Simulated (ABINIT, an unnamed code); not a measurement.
Ca2H6Ru (Fm-3m), treated twice.

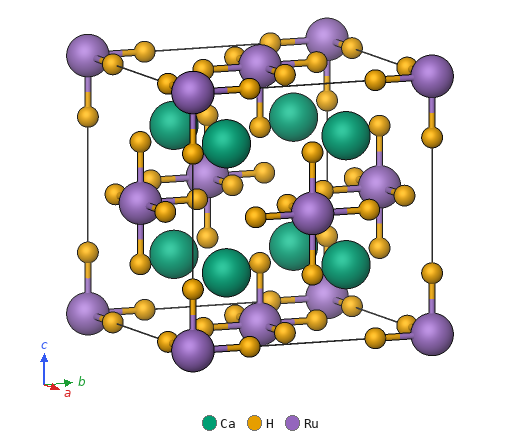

The structure (calcium teal, hydrogen orange, ruthenium purple). Some periodic images of atoms are drawn too.

It takes space group Fm-3m (No. 225, cubic). The conventional cell has a = 7.193 Å, b = 7.193 Å, c = 7.193 Å, α = 90.00°, β = 90.00°, γ = 90.00°. Nearest to Ca lie 12 H at 2.54 Å. Nearest to H lie 1 Ru at 1.71 Å and 4 H at 2.41 Å and 4 Ca at 2.54 Å. Nearest to Ru lie 6 H at 1.71 Å. Farther neighbours are not listed.

```
Ca H Ru
1.0
     0.00000    3.59669    3.59669
     3.59669    0.00000    3.59669
     3.59669    3.59669    0.00000
Ca H Ru
2 6 1
Direct
  0.75000 0.75000 0.75000
  0.25000 0.25000 0.25000
  0.76290 0.76290 0.23710
  0.23710 0.76290 0.23710
  0.76290 0.23710 0.23710
  0.23710 0.23710 0.76290
  0.76290 0.23710 0.76290
  0.23710 0.76290 0.76290
  0.00000 0.00000 0.00000
```

The cell and positions are those that the Materials Project relaxed with its own functionals (PBE, PBE+U or r2SCAN), kept fixed.

The first (ABINIT, G0W0 on LDA, norm-conserving files, 2×2×2 mesh, 82 bands, screening to 114.3 eV, Godby-Needs plasmon pole) moved the gap on the mesh from 2.30 eV to 3.53 eV.

Question: What gap does the second give (ABINIT, G0W0 on LDA, norm-conserving files, 2×2×2 mesh, 82 bands, screening to 114.3 eV, contour deformation)?

3.50 eV, that is −0.04 eV from the first. These two treatments agree here; that need not hold for other pole counts or grids.

In the G0W0 run levels were corrected at 2 k points alone, so a gap called «on the mesh» is the least over those, and an edge elsewhere would be missed.

The 2×2×2 mesh is coarse for this cell, which bears on the long-range parts of exchange and screening.

Wall times in the study that this comes from, which may hold more runs than are used here (ABINIT, LDA, Ca2H6Ru, 9 atoms, cutoff 40 Ha), all on 4 MPI ranks of Intel Xeon Platinum 8488C (Sapphire Rapids), shared host:

| run | k-mesh | bands | screening cutoff | frequencies | wall time |
| --- | --- | --- | --- | --- | --- |
| SCF | 6×6×6 | – | – | – | 41 s |
| states at fixed density | 2×2×2 | 188 | – | – | 72 s |
| screening | 2×2×2 | 82 | 4.2 Ha | plasmon pole | 11 s |
| G0W0 self-energy | 2×2×2 | 82 | 4.2 Ha | plasmon pole | 6.3 s |
| screening | 2×2×2 | 82 | 4.2 Ha | – | 13 s |
| G0W0 self-energy | 2×2×2 | 82 | 4.2 Ha | contour deformation | 5.5 s |

Each time is that of one step. Some steps read the files of earlier runs, which need not all be listed here.

[Paths, hosts, dates, memory and timing lines, banners, echoed tables and standing remarks are left out of the program output.]

[Logs are printed without paths, hosts, clocks, repeated set-up lines and the standing remarks that a program may print on its own settings, such as how far it seeks lower states.]

[Runs of the session that timed out or met a known fault of the program may be left out.]

[Hosts, paths, dates, database ids (printed as entryN), source tags and the programs' standing remarks are cut or masked in the printed files.]

[G0W0 gaps are taken among the corrected bands and points alone; a level outside them can change the order at an edge.]

[Where the unnamed code stands beside ABINIT at settings called matched, ABINIT's density can come from a denser mesh and the files from another edition; pairs whose starting gaps differed by over 0.03 eV were left out, so agreement reads better than it is.]
